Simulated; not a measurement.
# Bands by layer and vacuum level of bilayer H-WS2, part 3 of 4

How far below the vacuum do the levels of bilayer H-WS2 lie, and where along the normal do they sit? Spin–orbit coupling is left out of the bands unless a step names it.

From the literature, measured:
- Band energy, interlayer splitting of the top valence bands at Gamma in bilayer WS2: 0.66 eV (nanoARPES, EDC fit; CVD bilayer WS2 on bilayer graphene/SiC; 300 K; Spectrum from mixed area containing both bilayer and single-layer WS2). “Nanoscale mapping of quasiparticle band alignment”, 2019, pmc:6650412.
- Band energy, bilayer splitting of the top valence bands at Gamma: 0.66 eV (nanoARPES, EDC fit; bilayer region of CVD island on bilayer graphene/SiC; 300 K; Spectrum from a mixed area with single-layer WS2 also contributing). “Nanoscale patterning of quasiparticle band alignment”, 2019, arxiv:1903.05345.
- Band energy, direct minus indirect gap in bilayer: 300 meV (photoluminescence; exfoliated bilayer from CVT-grown crystal; Difference of direct and indirect PL emission peaks; exciton binding and phonon energies not removed). “Evolution of Electronic Structure in Atomically Thin Sheets of WS2 and WSe2”, 2012, arxiv:1212.5415.

DFT, r2SCAN, plane-wave PAW, default files, scalar-relativistic.

So far, gap on the k-mesh (eV): step 2 (the crystal that the slab is cut from) 1.41; step 3 (relaxation) 1.52.

### Step 4. Bands by layer

This is the main run. States are solved along the surface zone's path and weighed by where they lie along the normal, since photoemission sees the top layers.

The input, input.yaml:

```yaml
crystal:
  lattice:
    - [3.1696863542, 0.0, 0.0]
    - [-1.5848431771, 2.7450289048, 0.0]
    - [0.0, 0.0, 24.6103902375]
  atoms:
    - { symbol: S, position: [0.3333333333, 0.6666666667, 0.6900979713] }
    - { symbol: W, position: [0.6666666667, 0.3333333333, 0.6266892882] }
    - { symbol: S, position: [0.3333333333, 0.6666666667, 0.5633011317] }
    - { symbol: S, position: [0.6666666667, 0.3333333333, 0.4369111936] }
    - { symbol: W, position: [0.3333333333, 0.6666666667, 0.3735277792] }
    - { symbol: S, position: [0.6666666667, 0.3333333333, 0.310124575] }
kpoints:
  mp_grid: { grid: [12, 12, 1] }
scf:
  occupations: { method: fermi_dirac, width: 0.02 }
  n_extra_bands: 8
hamiltonian:
  xc: r2scan
  pseudopotentials: { kind: paw }
output:
  forces: true
  write_potential: true
  volumetric_format: []
  efg: { contact_densities: true }
  dos:
    projected: true
    de: 0.05
    e_range: [-30, 12]
    method: { smearing: { sigma: 0.12, scheme: gaussian } }
  eigenstates:
    kpoints:
      - [0.33333333, 0.33333333, 0.0]
      - [0.31666667, 0.31666667, 0.0]
      - [0.3, 0.3, 0.0]
      - [0.28333333, 0.28333333, 0.0]
      - [0.26666667, 0.26666667, 0.0]
      - [0.25, 0.25, 0.0]
      # [... 40 more points ...]
      - [0.36666667, 0.26666667, 0.0]
      - [0.35, 0.3, 0.0]
    e_range: [-8.0, 6.0]
    unfold:
      supercell_matrix: [[1, 0, 0], [0, 1, 0], [0, 0, 1]]
      layers:
        axis: 3
        edges: [0.142216, 0.3998, 0.452474, 0.547526, 0.6002, 0.857784]
```

Run with:

```console
> dft run input.yaml --threads 2 --pin off --max-ram 4096MiB --backend cpu --events-out ev --progress --plain --runs-dir out
```

Numbers of over 12 decimals in the logs are rounded to 6 here.

Output:

```text
Warning: the atoms were moved onto the symmetric positions of the space group found under crystal.symmetry.tolerance 1.0e-5 (fractional; no operation is sought that the atoms, as they stand in a round, miss by more than twice it, and no atom is moved by as much as it), and the run uses the moved positions. Before a round's move an operation carried an atom to 1.29e-4 Å from where it should land, the largest such dist [...]
[...]
Crystal: 6 atoms, lattice volume = 214.132 Å³
Basis set: ecut = 500 eV, 5435 PW (Γ), exchange–correlation on 96×96×720 points (64 copies of the dense FFT grid, shifted against one another)
Bands: 34, of which v1, the nominal top of the filled ones, is band 26 counted from 1 (25 counted from 0)
Symmetry: 12 space group operations
[...]
k-points: 19 of 144
[...]
SCF iter   1: F=—  HF=-24423.106626 eV  |F-HF|=—  |Δ(HF+E_count)|=         —  Δρ=5.78e-3  dr2=6.91e-2  dr2_τ=1.71e-1  ethr=1.77e-3  ⟨swp⟩=10.4  Hψ=3774  notcnv=0
[...]
SCF iter   9: F=-24423.252204 eV  HF=-24423.252204 eV  |F-HF|=1.82e-8  |Δ(HF+E_count)|=   2.67e-7  Δρ=3.66e-6  dr2=2.74e-8  dr2_τ=1.17e-9  ethr=1.92e-10  ⟨swp⟩=18.7  Hψ=6128  notcnv=0
SCF 1 converged in 9 iterations: F = -24423.252204 eV  dr2 = 2.74e-8
[...]
NSCF: frozen V_eff on 48 k-points
[...]
SCF converged after 9 iterations
Free energy (F): -24423.252204 eV
[...]
Internal energy: -24423.252204 eV  (E = F + TS)
E sigma→0 (E₀):  -24423.252204 eV
Fermi energy:    3.634266 eV
[...]
--- Forces (eV/Å), atoms counted from 1 ---
  atom   1  S      0.00000000     0.00000000     0.05554798
  atom   2  W      0.00000000    -0.00000000     0.03872632
  atom   3  S     -0.00000000     0.00000000    -0.00364897
  atom   4  S      0.00000000    -0.00000000     0.00364897
  atom   5  W      0.00000000     0.00000000    -0.03872632
  atom   6  S     -0.00000000    -0.00000000    -0.05554798
  max |Σ_I F_I| component: 6.94e-18 eV/Å
[...]
atom   1  S  V_zz =    -5.002713   η = 0.0000   by run symmetry: allowed
            electrostatic potential = -1628.427654 V   contact ρ = 19740.537663 e/Å³
  atom   2  W  V_zz =   -17.858595   η = 0.0000   by run symmetry: allowed
            electrostatic potential = -14796.217038 V   contact ρ = 8817943.153071 e/Å³
  atom   3  S  V_zz =    -4.767282   η = 0.0000   by run symmetry: allowed
            electrostatic potential = -1628.425735 V   contact ρ = 19740.729137 e/Å³
  atom   4  S  V_zz =    -4.767282   η = 0.0000   by run symmetry: allowed
            electrostatic potential = -1628.425735 V   contact ρ = 19740.729137 e/Å³
  atom   5  W  V_zz =   -17.858595   η = 0.0000   by run symmetry: allowed
            electrostatic potential = -14796.217038 V   contact ρ = 8817943.153071 e/Å³
  atom   6  S  V_zz =    -5.002713   η = 0.0000   by run symmetry: allowed
            electrostatic potential = -1628.427654 V   contact ρ = 19740.537663 e/Å³
--- Band table (eV; the first three rows and the last of 19) ---
  k-point 0: bands = [... 22 lower, 0.7081, 0.7324, 2.2444, 2.8886, 5.5585, 5.5585, 5.5671, 5.5671, ... 4 higher]
  k-point 1: bands = [... 22 lower, 0.8009, 1.1420, 2.2107, 2.7314, 5.4462, 5.4814, 5.4824, 5.5401, ... 4 higher]
  k-point 2: bands = [... 22 lower, 0.7769, 1.1777, 2.0111, 2.2338, 4.9455, 5.2354, 5.3196, 5.4233, ... 4 higher]
  k-point 18: bands = [... 22 lower, -0.0452, -0.0452, 2.3900, 2.4782, 4.4089, 4.4089, 5.7332, 6.3071, ... 4 higher]
```

Run time: 29 s. Hardware: 2 threads of Arm Neoverse V1, shared host; peak memory 0.95 GiB; 56 s of CPU time.

This step gave:

| Quantity | Value |
| --- | --- |
| free energy | -24423.2522 eV |
| symmetry operations | 12 |
| share of occupied states in no projected shell | 0.0129 of the occupied states in the window |

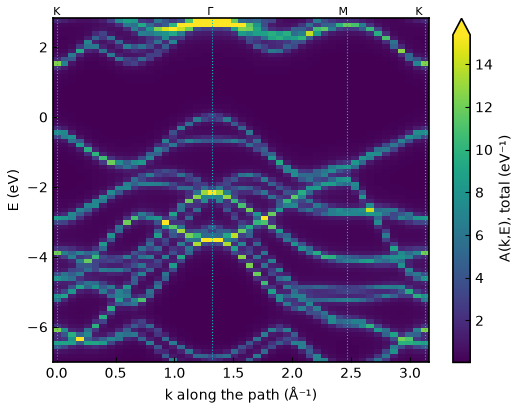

A(k,E), total over k along the path and E. Zero: valence-band maximum.

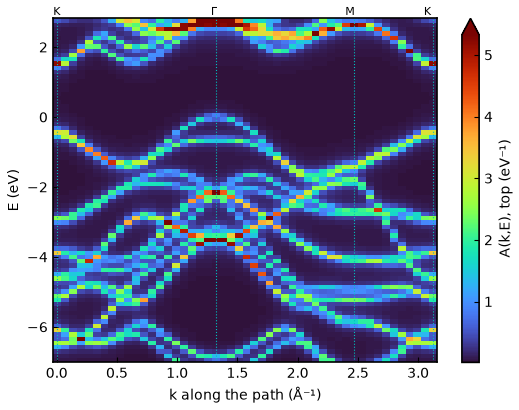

A(k,E), top over k along the path and E. Zero: valence-band maximum.

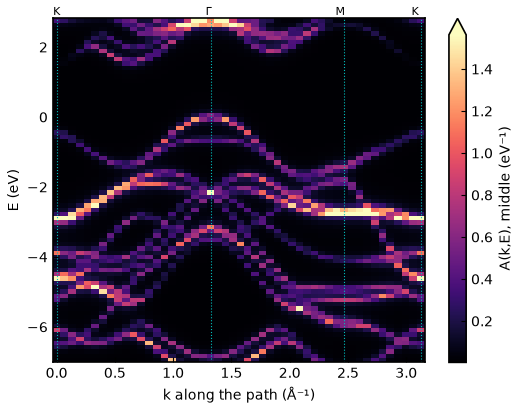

A(k,E), middle over k along the path and E. Zero: valence-band maximum.

Peaks of A(k,E) at the labelled points: for each region the eleven nearest the zero at most, each over 6 % of that point's highest, and the highest may be left out; weight and spread sum the levels within three half widths or 0.3 eV, so near peaks share levels. Peaks of the spectral function, the first 40 of 71 rows:

```tsv
point	weight on	E (eV)	A (1/eV)	weight near the peak	rms spread of levels (eV)
K	total	-5.19	7.581	2	0.053
K	total	-5.11	7.574	2	0.053
K	total	-4.57	12.89	2	0
K	total	-3.87	12.65	2	0
K	total	-2.93	12.8	2	0
K	total	-0.49	8.016	2	0.044
K	total	-0.41	8.013	2	0.044
K	total	1.53	12.62	2	0
K	top	-5.19	2.37	0.615	0.053
K	top	-5.11	2.29	0.615	0.053
K	top	-4.57	4.219	0.656	0
K	top	-3.87	3.603	0.569	0
K	top	-2.93	3.756	0.587	0
K	top	-0.49	3.364	0.843	0.044
K	top	-0.41	3.39	0.843	0.044
K	top	1.53	5.265	0.835	0
K	middle	-6.07	0.884	0.14	0
K	middle	-5.19	0.492	0.119	0.053
K	middle	-5.11	0.439	0.119	0.053
K	middle	-4.57	2.594	0.406	0
K	middle	-3.87	1.157	0.181	0
K	middle	-2.93	2.808	0.44	0
K	middle	-0.49	0.339	0.073	0.042
Γ	total	-6.87	6.368	1	0
Γ	total	-3.49	25.39	4	0.003
Γ	total	-3.17	6.992	1	0
Γ	total	-2.19	28.26	5	0.018
Γ	total	-0.63	6.221	1	0
Γ	total	0.01	6.364	1	0
Γ	total	2.69	27.16	8	0.084
Γ	total	2.81	20.03	8	0.084
Γ	top	-6.87	2.412	0.379	0
Γ	top	-3.49	9.749	1.539	0.003
Γ	top	-3.17	1.934	0.265	0
Γ	top	-2.19	9.121	1.615	0.018
Γ	top	-0.63	2.26	0.364	0
Γ	top	0.01	1.719	0.269	0
Γ	top	2.69	8.641	2.64	0.082
Γ	top	2.81	7.062	2.64	0.082
Γ	middle	-6.87	0.735	0.116	0
```

The DOS has structure finer than the step of the table below, so its rows give means over 2 eV, whole bins alone (the curve runs from -17.8 to 2.52 eV). Peaks (eV: height): total -13.5: 8.88, -4.9: 7.69, -4.0: 8.20, -2.6: 8.44; S 3p -6.4: 3.94, -4.9: 4.54, -4.0: 5.36, -2.6: 6.37; W 5d -6.4: 2.12, -4.9: 2.10, -4.0: 2.56, -1.4: 3.68; S 3s -13.5: 7.02; W 6p* -4.9: 0.165, -4.0: 0.145, -2.6: 0.194, -1.4: 0.155.

* holds the states left over by the projection beside any projected weight of its own. Table of DOS by E, zero at the valence-band maximum; means over each step; values in states/eV/cell:

```tsv
E (eV)	total	S 3p	W 5d	S 3s	W 6p*	W 6s
-16	0.469	0.0201	0.00551	0.283	0.00245	0.157
-14	3.53	0.107	0.436	2.80	0.0303	0.155
-12	2.2e-4	0	4.7e-5	1.7e-4	0	0
-10	0	0	0	0	0	0
-8	0.290	0.182	0.0590	0.0156	0.00515	0.0285
-6	3.92	2.40	1.08	0.185	0.0712	0.178
-4	4.45	2.77	1.41	0.137	0.0912	0.0495
-2	4.73	2.96	1.52	0.101	0.115	0.0277
0	0.613	0.168	0.415	0.0106	0.0146	0.00428
```

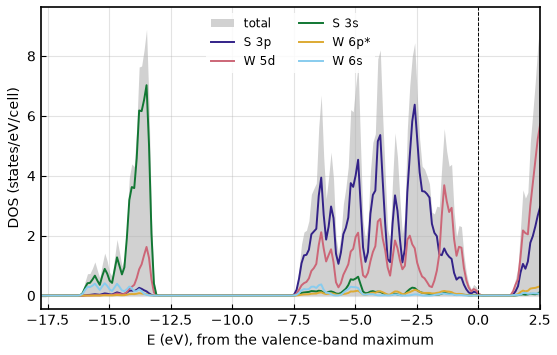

DOS against E.

Simulated valence spectra by photon energy, shown to 13 eV, since a deeper line would dwarf them at some energies; the 100 % can be that line's tail at the edge; this run's widths, added to any smearing of the DOS itself: Gaussian 0.15 eV, Lorentzian 0.05 eV. Table of intensity by binding energy, zero at the valence-band maximum; values in % of the maximum within 13 eV:

```tsv
binding energy (eV)	21.2 eV	150 eV	1486.7 eV	5950 eV	8047.8 eV
-1	0.260	0.167	0.266	0.249	0.249
0	3.79	1.59	3.87	3.79	3.78
1	65.9	20.8	65.8	66.0	66.0
2	30.3	52.1	29.2	19.3	18.8
3	45.5	36.4	45.2	40.2	39.8
4	91.1	82.6	89.7	77.2	76.3
5	72.8	75.1	81.2	73.7	75.3
6	53.2	47.1	53.8	47.5	47.4
7	21.7	25.4	23.8	21.7	22.7
8	0.386	0.409	0.440	0.403	0.415
9	0.162	0.190	0.219	0.205	0.213
10	0.0962	0.146	0.181	0.177	0.186
11	0.0655	0.162	0.219	0.225	0.241
12	-	0.301	0.440	0.466	0.504
```

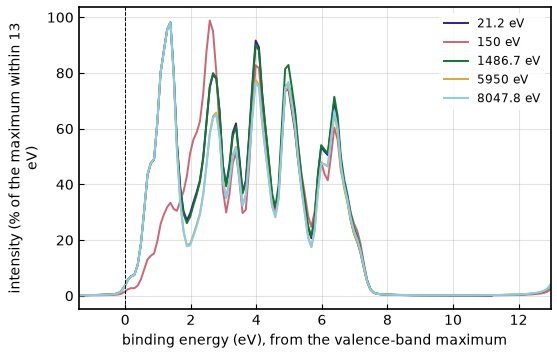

Intensity against binding energy.

Maxima picked by a test of local sharpness, so broad peaks and shoulders can be missing; peaks within 0.45 eV of a curve's cut are left out. Valence peaks, by row, the first 40 of 51 rows:

```tsv
photon energy (eV)	binding energy (eV)	height (% of the maximum within 13 eV)	main shell	its share (%)
21.2	6.404	70.58	W 5d	72.57
21.2	6.004	54.31	W 5d	72.4
21.2	4.904	76.1	W 5d	69.84
21.2	4.004	93.96	W 5d	70.72
21.2	3.354	63.06	W 5d	73.33
21.2	2.704	79.65	W 5d	62.42
21.2	1.354	100	W 5d	91.34
150	15.6	10.02	S 3s	88.69
150	15.15	13.53	S 3s	88.24
150	14.65	19.05	S 3s	88.96
150	13.55	101.4	S 3s	93.94
150	6.404	61.37	S 3p	88.17
150	5.954	48.06	S 3p	88.82
150	4.904	77.7	S 3p	82.84
150	4.004	85.24	S 3p	90.81
150	3.354	52.17	S 3p	90.35
150	2.604	100	S 3p	92.38
150	1.354	33.51	S 3p	71.52
1487	15.6	13.46	S 3s	84.05
1487	15.15	18	S 3s	84.44
1487	14.65	25.53	S 3s	84.51
1487	13.5	159.9	S 3s	74.96
1487	6.404	72.11	W 5d	70.36
1487	6.004	54.95	W 5d	70.89
1487	4.954	84.64	W 5d	62.32
1487	4.004	92.43	W 5d	71.2
1487	3.354	61.83	W 5d	74.08
1487	2.704	80.18	W 5d	61.42
1487	1.354	100	W 5d	90.47
5950	15.6	17.21	S 3s	70.81
5950	15.15	22.04	S 3s	74.26
5950	14.65	29.81	S 3s	77.96
5950	13.5	170.9	S 3s	75.52
5950	6.404	66.01	W 5d	80.36
5950	6.004	48.66	W 5d	83.7
5950	4.954	76.76	W 5d	71.85
5950	4.004	79.49	W 5d	86.57
5950	3.354	54.51	W 5d	87.85
5950	2.754	66.18	W 5d	81.02
5950	1.354	100	W 5d	94.59
```

From the valence-band maximum. Table of planar mean, electrostatic potential by z:

```tsv
z (Å)	planar mean, electrostatic potential (eV)
0	5.49
2	5.49
4	5.49
6	5.20
8	-8.12
10	-7.61
12	4.37
14	-8.43
16	-10.8
18	3.37
20	5.48
22	5.49
24	5.49
```

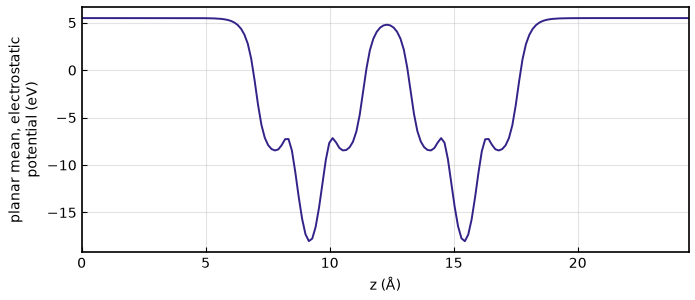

Planar mean, electrostatic potential against z.

The intensity has structure finer than the step of the table below, so its rows give means over 1 eV, whole bins alone (the curve runs from -17.8 to 1.42 eV). Peaks (eV: height): S K-beta -2.6: 99.9; S K-beta, E along x -4.0: 95.7; S K-beta, E along y -4.0: 95.7; S K-beta, E along z -5.0: 101, -2.5: 129; S L2,3 -13.7: 99.7.

Shapes are the site's partial DOS without matrix elements, which overweights lines from ligand s bands. The intensity by emission energy less the core level's binding energy, zero at the valence-band maximum; means over each step; values in % of the unpolarised maximum:

```tsv
emission energy less the core level's binding energy (eV)	S K-beta	S K-beta, E along x	S K-beta, E along y	S K-beta, E along z	S L2,3	W L-beta5
-17	0.457	0.410	0.410	0.549	0.341	10.2
-16	1.02	0.813	0.813	1.43	6.19	13.6
-15	2.25	1.90	1.90	2.95	20.2	17.9
-14	3.63	3.11	3.11	4.68	77.2	21.7
-13	2.05	1.75	1.75	2.64	36.1	23.1
-12	1.12	1.08	1.08	1.21	0.749	22.9
-11	1.32	1.33	1.33	1.32	0.172	23.7
-10	1.91	1.95	1.95	1.82	0.0937	27.4
-9	3.33	3.47	3.47	3.04	0.0676	34.9
-8	9.98	10.8	10.8	8.35	0.235	47.0
-7	40.9	45.3	45.3	32.1	2.11	63.0
-6	66.5	71.2	71.2	57.2	3.31	79.1
-5	79.7	72.9	72.9	93.3	6.90	91.6
-4	85.4	92.0	92.0	72.2	2.59	98.6
-3	90.9	87.6	87.6	97.5	2.37	99.2
-2	80.1	65.7	65.7	109	1.99	93.8
-1	34.2	27.7	27.7	47.3	1.00	81.4
0	9.89	7.90	7.90	13.9	0.228	63.2
```

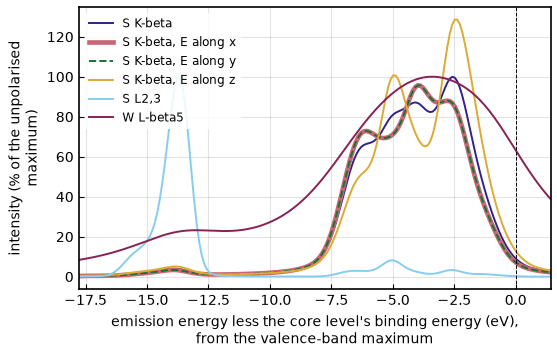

Intensity, plotted against emission energy less the core level's binding energy.

Window up to 2.5 eV. Shell moments, by row:

```tsv
element	shell	occupied states an atom	centre of occupied part (eV)	rms width of occupied part (eV)	centre up to the window's top (eV)	rms width up to the window's top (eV)
S	3s	1.765	-12.76	3.258	-12.65	3.486
S	3p	4.303	-4.114	2.087	-3.574	2.667
W	6s	0.5997	-10.37	4.9	-9.699	5.533
W	6p*	0.3294	-4.627	3.571	-3.04	4.25
W	5d	4.927	-4.395	3.448	-2.822	4.122
```

The spectra weight each projected shell by its atomic cross section (Dirac–Hartree–Slater) and angular factor, for linear light with the analyser at 54.7° from the polarisation. Broadening, on top of any smearing of the DOS itself: a Gaussian of 0.15 eV and a Lorentzian of 0.05 eV plus 0 times the binding energy (full widths), Fermi edge at 300 K. Each atom is damped by exp[−depth/(λ cos θ)], θ = 0° from the normal, λ from the universal curve. Curves are cut 10 eV under the photon energy, above any shell that the free atom's threshold puts out of reach, or at the lower edge of the window: 11.2 eV at 21.2 eV, 17.8 eV at 150 eV, 17.8 eV at 1486.7 eV, 17.8 eV at 5950 eV and 17.8 eV at 8047.8 eV. A star in tables and legends marks shells that hold the states left over by the projection (1.3 % of the filled ones), a stand-in for orbitals that the files don't project on. Dipole terms alone, which is rough above 3 keV; no background, satellites or final-state effects.

Share of each shell in the spectrum's area (%), by photon energy:

```tsv
shell	21.2 eV	150 eV	1486.7 eV	5950 eV	8047.8 eV
S 3s	0.0	26.0	26.7	30.2	32.2
S 3p	27.2	67.3	16.9	5.5	4.4
W 6s	0.0	0.4	1.1	3.3	4.5
W 5d	72.6	6.2	55.0	60.4	58.1
```

Cross sections used, in Mb an electron:

```tsv
shell	21.2 eV	150 eV	1486.7 eV	5950 eV	8047.8 eV
S 3s	-	0.067	9.8e-4	3.4e-5	1.5e-5
S 3p	1.1	0.071	2.5e-4	2.5e-6	8.4e-7
W 6s	0.033	0.0060	2.4e-4	2.2e-5	1.2e-5
W 5d	5.5	0.012	0.0015	4.8e-5	1.9e-5
```

Regions along c: top from 14.8 to 21.1 Å, middle from 11.1 to 13.5 Å. The middle region lies between layers and holds no atom.

States with weight above 0.08 nearest the zero at K of the zone, within the window kept, -7.2 to 2.8 eV (levels that the program groups as degenerate share a row):

```tsv
E (eV)	weight, total	weight, top	weight, middle
-6.46	1.00	0.31	0.04
-6.08	2.00	0.53	0.14
-5.21	1.00	0.32	0.07
-5.10	1.00	0.30	0.05
-4.58	2.00	0.66	0.41
-3.87	2.00	0.57	0.18
-2.93	2.00	0.59	0.44
-0.50	1.00	0.42	0.05
-0.41	1.00	0.42	0.03
1.52	2.00	0.83	0.01
```

States with weight above 0.08 nearest the zero at Γ of the zone, within the window kept, -7.2 to 2.8 eV (levels that the program groups as degenerate share a row):

```tsv
E (eV)	weight, total	weight, top	weight, middle
-3.49	2.00	0.77	0.03
-3.18	1.00	0.27	0.27
-2.20	2.00	0.64	0.07
-2.18	2.00	0.65	0.06
-2.16	1.00	0.33	0.16
-0.64	1.00	0.36	0.09
0.00	1.00	0.27	0.20
2.67	2.00	0.57	0.18
2.68	2.00	0.68	0.10
2.79	2.00	0.75	0.13
```

States with weight above 0.08 nearest the zero at M of the zone, within the window kept, -7.2 to 2.8 eV (levels that the program groups as degenerate share a row):

```tsv
E (eV)	weight, total	weight, top	weight, middle
-4.09	1.00	0.31	0.04
-4.05	1.00	0.32	0.03
-2.76	1.00	0.27	0.26
-2.67	1.00	0.30	0.20
-1.88	1.00	0.28	0.07
-1.79	1.00	0.28	0.06
-1.46	1.00	0.37	0.09
-1.38	1.00	0.36	0.09
2.61	1.00	0.46	0.01
2.63	1.00	0.46	0.01
```

The largest force component on a free atom is 0.056 eV/Å, a little over the usual target of 0.03 eV/Å.

(Continued in part 4 of 4.)

[Logs are printed without paths, hosts, clocks, repeated set-up lines and the standing remarks that a program may print on its own settings, such as how far it seeks lower states.]

[Hosts, paths, dates, database ids (printed as entryN), source tags and the programs' standing remarks are cut or masked in the printed files.]

[Maps of the electrostatic potential energy from the program leave out the sawtooth potential of an applied field or a dipole correction, so their vacuum need not be flat; work functions include it.]
